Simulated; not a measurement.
Consider this structure.

```
Cd Te
1.0
     5.70797    0.00000    0.00000
     0.00000    5.70797    0.00000
     0.00000    0.00000    5.70797
Cd Te
4 4
Direct
  0.00000 0.00000 0.00000
  0.00000 0.50000 0.50000
  0.50000 0.00000 0.50000
  0.50000 0.50000 0.00000
  0.25000 0.25000 0.25000
  0.25000 0.75000 0.75000
  0.75000 0.25000 0.75000
  0.75000 0.75000 0.25000
```

**Summarise the structure in words.**

Its composition is CdTe. It is face-centred cubic, space group F-43m (No. 216). It adopts the structure known as zinc blende (sphalerite type). Counting shared atoms by their share gives 4 Cd, 4 Te, or 8 atoms. Cd is surrounded by four Te in a tetrahedral arrangement at 2.47 Å. Each Te has four Cd in a tetrahedral arrangement at 2.47 Å. The bonds build a three-dimensional framework.

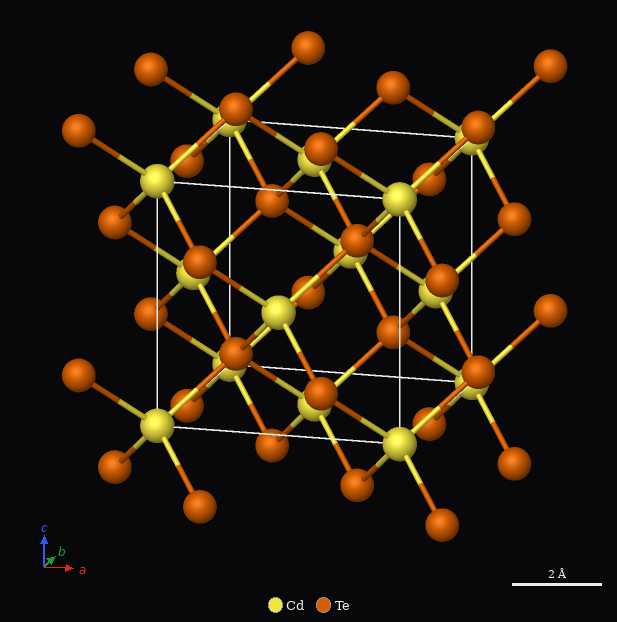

Ball-and-stick representation of a periodic structure, projected slightly off an axis. The lines enclose the conventional unit cell; boundary atoms appear with their images. Neighbours across the faces are drawn wherever a bond reaches them. Colours: cadmium yellow, tellurium orange.

Its origin is a structure as deposited in the Crystallography Open Database. It was relaxed with DFT PBEsol, scalar-relativistic, plane waves, PAW under a constraint or pressure on the cell, so some stress remains.

At this level of theory the cell isn't at rest (compressed, at 40 GPa), so its distances can differ from those at equilibrium, the more so the softer the solid.

The PBEsol cell relaxation behind this (2 atoms in its input) took 1.9 min on one thread of Intel Xeon at 2.5 GHz (Skylake/Cascade Lake), with a peak memory of 0.4 GiB. Launch command: `dft run input.yaml --threads 1 --pin off --max-ram 3072MiB --backend cpu --events-out ev --progress --plain --runs-dir out`. The host was shared, so the time is rough. The program was a development build.
